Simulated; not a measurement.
# V_Sn in SnO2 (P4_2/mnm), charge −2, part 2 of 2

One charge state (−2) of a vacancy in SnO2 (P4_2/mnm), run in a cell of 72 host atoms with 1 Sn taken out.

Plane-wave PAW DFT, r2SCAN; relaxation and single points of a defect supercell at fixed charge in a uniform background.

So far: The starting structure; Geometry, r2SCAN.

### Step 3. Single point

Level of this step: plane-wave PAW DFT, r2SCAN; single point of a charged defect supercell on the structure relaxed with r2SCAN; PAW set soft_1.

The relaxed structure is kept and the sampling changed to a 2×2×2 shifted mesh. This run also reports how far each state near the gap is spread, and the spin density at the nuclei.

The sampling is now a 2×2×2 shifted mesh.

qm2_M2.point/input.yaml reads:

```yaml
crystal:
  checkpoint: "../qm2_M2.relax.run"
  host: checkpoint
total_charge: -2
basis:
  ecutwfc: 500
  xc_grid: 2
hamiltonian:
  xc: r2scan
  pseudopotentials: { kind: paw, paw: { folder: soft_1 } }
kpoints:
  mp_grid: { grid: [2, 2, 2], shift: [0.5, 0.5, 0.5] }
magnetization:
  spin_polarized: true
  initial_magnetization: 2
  spin_locking: { lock_magnetization: hard }
scf:
  occupations: { method: fermi_dirac, width: 0.01 }
  max_iter: 80
output:
  forces: true
  eigenvalues: true
  charged_corrections:
    epsilon: [4.6, 4.6, 4.91]
    static_epsilon: [13.48, 13.48, 10.42]
    defect_position: [0.5, 0.5, 0.666667]
  eigenstates: { localisation: true }
  populations: true
  efg: {}
checkpoint:
  read: "../qm2_M2.relax.run"
  write: "../qm2_M2.point.run"
  compress: false
  write_wavefunctions: false
  write_every: 100000
```

Command:

```
$ dft run input.yaml --threads 8 --pin off --max-ram 15073MiB --backend cpu --events-out ev --progress --plain --runs-dir out
```

Numbers of over 12 decimals in the logs are rounded to 6 here.

What it wrote:

```text
[...]
crystal.checkpoint: the structure is that of <dir>, a `relax` run, at its step 8: its result, under r2scan at a charge of -2 e; 71 atoms read, 0 with a starting moment; crystal.structure_sha256 for this input is
Sn: output.efg is read without spin–orbit coupling, which moves field gradients at and beside such atoms by some per cent and up to a factor of two; PAW files take it under magnetization.noncollinear and magnetization.spin_orbit
[...]
Crystal: 71 atoms, lattice volume = 869.415 Å³
Basis set: ecut = 500 eV, 22119 PW (Γ), exchange–correlation on 144×144×144 points (8 copies of the dense FFT grid, shifted against one another)
Bands: 378, of which v1, the nominal top of the filled ones, is band 306 counted from 1 (305 counted from 0)
Symmetry: 1 space group operations
[...]
k-points: 4 of 8 (time reversal used)
[...]
Stability of the state it starts from, as read at its close in the collinear treatment: not read, because the mixer in use, unlike msr1, does not test its closes by its own steps (another_mixer); its run was given moments
Starting moments: Σ|m| = 2 μB on 71 of 71 sites; this step starts from the density that it was given
[...]
SCF iter  19: F=-166161.127469 eV  HF=-166161.127469 eV  |F-HF|=1.02e-8  |Δ(HF+E_count)|=   2.79e-9  Δρ=1.32e-6 (↑7.84e-7 ↓1.32e-6)  dr2=2.68e-8  dr2_τ=3.57e-10  dr2_m=2.21e-9  M=2.000 μB ∫|m|=2.293 μB  ethr=1.36e-11  ⟨swp⟩=3.5  Hψ=6346  notcnv=0
SCF 1 converged in 19 iterations: F = -166161.127469 eV  dr2 = 2.68e-8
[...]
this state was not tested for a lower state beside it, because the mixer in use, unlike msr1, does not test its closes by its own steps (another_mixer; see scf.mixing.algorithm and scf.lower_state_search)
SCF converged after 19 iterations
Magnetization: 2.0000 μB (307.0000 up, 305.0000 down)
Absolute magnetization: 2.2980 μB (∫|ρ↑−ρ↓|, with the PAW one-centre terms)
[...]
Per-site moments (μB) at R_I (Å): [(-0.000416819, 0.844785), (-5.934256305700177e-5, 0.849764), (0.00213594, 0.849056), [... 68 left out ...]
Free energy (F): -166161.127469 eV
[...]
Internal energy: -166161.127443 eV  (E = F + TS)
E sigma→0 (E₀):  -166161.127456 eV
Entropy (-TS):   -0.000026 eV (-0.000 meV/atom)
Fermi energy:    8.746290 (↑ 9.862394, ↓ 8.746290) eV
[...]
--- Forces (eV/Å), atoms counted from 1 ---
  atom   1  Sn    -0.00379788     0.00003275    -0.00839739
  atom   2  Sn     0.00135406     0.00383896     0.00544015
  [... 10 atoms left out ...]
  atom  13  Sn    -0.00242425     0.00025528     0.00528011
  [... 4 atoms left out ...]
  atom  18  O      0.00792806     0.00699290    -0.02425753
  [... 9 atoms left out ...]
  atom  28  O     -0.00479744    -0.01340117     0.02438048
  [... 5 atoms left out ...]
  atom  34  O      0.01332333     0.00152523    -0.01438247
  [... 10 atoms left out ...]
  atom  45  O     -0.01547734    -0.00233623     0.02218625
  [... 5 atoms left out ...]
  atom  51  O     -0.00179743     0.01410951    -0.01315837
  [... 4 atoms left out ...]
  atom  56  Sn     0.00319256    -0.00403152     0.02817395
  [... 4 atoms left out ...]
  atom  61  Sn     0.01336701     0.00757578    -0.00112606
  atom  62  Sn     0.00012731    -0.00226786    -0.02507820
  [... 7 atoms left out ...]
  atom  70  O     -0.01753601    -0.01526504     0.02241759
  [... 1 atom left out ...]
  max |Σ_I F_I| component: 1.29e-4 eV/Å
--- PAW observables at the nuclei: V_zz in 10²¹ V/m², potentials from the cell's mean, atoms counted from 1 ---
  [... 24 lines on atoms farther from the defect left out ...]
  atom  13  Sn V_zz =    -8.082826   η = 0.6786   by run symmetry: allowed
            electrostatic potential = -8174.453157 V   contact ρ = 1310751.661091 e/Å³   contact ρ_s (e/Å³): all electrons -0.885172, valence -0.855756
  [... 8 lines on atoms farther from the defect left out ...]
  atom  18  O  V_zz =    -5.683603   η = 0.2318   by run symmetry: allowed
[...]
atom  28  O  V_zz =    -9.075154   η = 0.6302   by run symmetry: allowed
[...]
atom  34  O  V_zz =    -9.343721   η = 0.5884   by run symmetry: allowed
[...]
atom  45  O  V_zz =    -8.862736   η = 0.7022   by run symmetry: allowed
[...]
atom  51  O  V_zz =    -9.738570   η = 0.4607   by run symmetry: allowed
[...]
atom  56  Sn V_zz =    +5.723096   η = 0.1286   by run symmetry: allowed
[...]
atom  61  Sn V_zz =    -8.542628   η = 0.6042   by run symmetry: allowed
[...]
atom  62  Sn V_zz =    +5.881357   η = 0.0349   by run symmetry: allowed
[...]
atom  70  O  V_zz =    -5.020887   η = 0.7012   by run symmetry: allowed
[...]
F Makov-Payne    = n/a  (the rows are of the electrons' constant alone; dft place-levels tells what screens the charge)
[...]
--- Band table (eV; the first three rows and the last of 8) ---
[...]
[... further k-points left out ...]
--- Löwdin populations: 71 sites ---
  site symbol       q [e]    m [muB]
     0     Sn     12.1625    -0.0016
     1     Sn     12.1652    -0.0004
  [... 10 atoms left out ...]
    12     Sn     12.1668    -0.0114
  [... 4 atoms left out ...]
    17      O      6.6975     0.3684
  [... 9 atoms left out ...]
    27      O      6.7640     0.3023
  [... 5 atoms left out ...]
    33      O      6.7642     0.3036
  [... 10 atoms left out ...]
    44      O      6.7685     0.2921
  [... 5 atoms left out ...]
    50      O      6.7546     0.3258
  [... 4 atoms left out ...]
    55     Sn     12.1513    -0.0195
  [... 4 atoms left out ...]
    60     Sn     12.1673    -0.0104
    61     Sn     12.1528    -0.0193
  [... 7 atoms left out ...]
    69      O      6.7186     0.3236
  [... 1 atom left out ...]
  spilling = 0.005177 (of n_electrons = 612.000000)
```

Elapsed: 4.4 min, on 8 threads of Arm Neoverse V2, shared host; peak memory 13 GiB; 32 min of CPU time.

Under r2SCAN at a 2×2×2 shifted mesh the largest force component on this structure is 0.03 eV/Å.

States next to the filling edge at the first k-point, on the run's own zero (eigenstates.tsv). The participation number counts the atoms that a state is spread over, of 71; bands count from 0.

```tsv
spin	band	energy (eV)	occupation	participation	largest share on	share
down	299	8.309	1.00	9.8	O45	0.19
down	300	8.359	1.00	15.2	O70	0.14
down	301	8.541	1.00	8.8	O34	0.18
down	302	8.559	1.00	8.8	O18	0.19
down	303	8.619	1.00	9.1	O70	0.20
down	304	8.642	1.00	9.1	O45	0.17
down	305	8.858	0.00	8.3	O18	0.20
down	306	8.929	0.00	9.0	O28	0.16
down	307	11.418	0.00	67.7	Sn2	0.02
down	308	12.829	0.00	46.4	Sn38	0.04
down	309	13.019	0.00	49.8	Sn14	0.05
up	301	7.917	1.00	17.4	O45	0.13
up	302	8.094	1.00	10.3	O51	0.20
up	303	8.138	1.00	12.9	O34	0.21
up	304	8.153	1.00	11.1	O70	0.20
up	305	8.195	1.00	11.9	O45	0.19
up	306	8.300	1.00	13.7	O45	0.16
up	307	11.385	0.00	67.7	Sn8	0.02
up	308	12.789	0.00	46.3	Sn38	0.04
up	309	12.982	0.00	50.5	Sn14	0.04
up	310	13.114	0.00	56.1	Sn7	0.04
up	311	13.579	0.00	57.6	Sn37	0.03
```

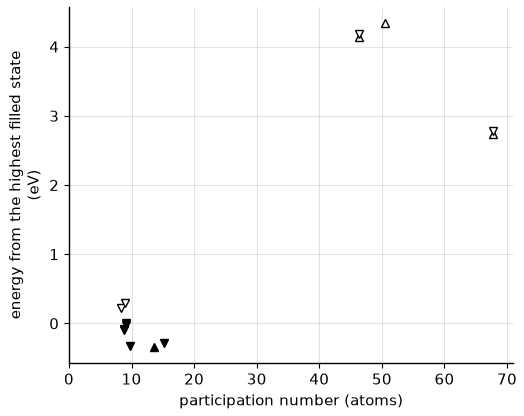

States next to the filling edge at the first k-point: energy against spread. Filled marks are occupied, open marks empty; triangles up and down are the spins.

Under r2SCAN at the first k-point of a 2×2×2 shifted mesh, the highest filled state is spin down, spread over 9 of 71 atoms, and the lowest empty one, 0.22 eV above it, is spin down, spread over 8 of 71 atoms.

Löwdin populations of the atoms near the centre, and their excess over far atoms of the same element, which can also hold differences between inequivalent host sites (the log counts sites from 0):

```tsv
atom	distance from the centre (Å)	electrons	excess
O18	2.06	6.697	-0.176
O70	2.07	6.719	-0.155
O45	2.21	6.768	-0.105
O28	2.21	6.764	-0.110
O34	2.21	6.764	-0.109
O51	2.21	6.755	-0.119
Sn62	3.15	12.153	-0.010
Sn56	3.16	12.151	-0.011
```

The largest moments in the atoms' spheres: O18 0.32, O70 0.28, O51 0.28, O34 0.26, O28 0.26, O45 0.25 μB.

Isotropic hyperfine couplings from the contact spin densities (Fermi contact term with core polarisation, no dipolar part), the largest:

```tsv
atom	isotope	distance from the centre (Å)	contact spin density (e/Å³)	A (MHz)
Sn56	119Sn	3.16	-1.44	179.0
Sn62	119Sn	3.15	-1.35	167.5
Sn13	119Sn	3.66	-0.885	109.9
Sn7	119Sn	3.70	-0.825	102.5
Sn61	119Sn	3.65	-0.821	102.0
Sn49	119Sn	3.71	-0.783	97.2
Sn67	119Sn	3.70	-0.766	95.1
Sn31	119Sn	3.71	-0.746	92.7
Sn25	119Sn	3.71	-0.721	89.5
Sn43	119Sn	3.71	-0.705	87.6
```

### Step 4. What came out

* charge: −2
* total moment: 2.00 μB, locked in the input
* energy gained in the first finished relaxation of this state as set up: 2.21 eV, from the randomly displaced start
* largest displacement from the ideal sites: 0.16 Å
* atoms nearest to the centre: O 2.06, O 2.07, O 2.21, O 2.21, O 2.21, O 2.21 Å
* highest filled state at the first k-point: spin down, spread over 9 of 71 atoms
* lowest empty state at the first k-point: 0.22 eV above it, spin down, spread over 8 of 71 atoms
* largest moment in an atom's sphere: 0.32 μB on O18
* largest contact hyperfine coupling: 179 MHz (119Sn, Sn56)

**Reading.** At charge −2 the cell relaxes by 2.21 eV from its start (a figure that depends in part on that start) in its first finished relaxation; after the last one (r2SCAN) atoms stand up to 0.16 Å from the ideal sites; at the first k-point the highest filled state is spread over 9 of 71 atoms and the lowest empty one lies 0.22 eV above it. The energy fell by 2.206 eV from the randomly displaced start; against the sites as typed, O51 ends farthest off, by 0.16 Å. Keep in mind: r2SCAN makes the gap too small and tends to spread out bound carriers; spin–orbit coupling, which can matter with heavy atoms, is left out.

[Logs are printed without paths, hosts, clocks, repeated set-up lines and the standing remarks that a program may print on its own settings, such as how far it seeks lower states.]

[Hosts, paths, dates, database ids (printed as entryN), source tags and the programs' standing remarks are cut or masked in the printed files.]

[A defect's name tells the site on which it was built; relaxed atoms can leave that site.]

[For some hosts the program warned that the k-mesh of the response run may be too coarse for force constants and the static dielectric constant; such warnings are not shown here.]
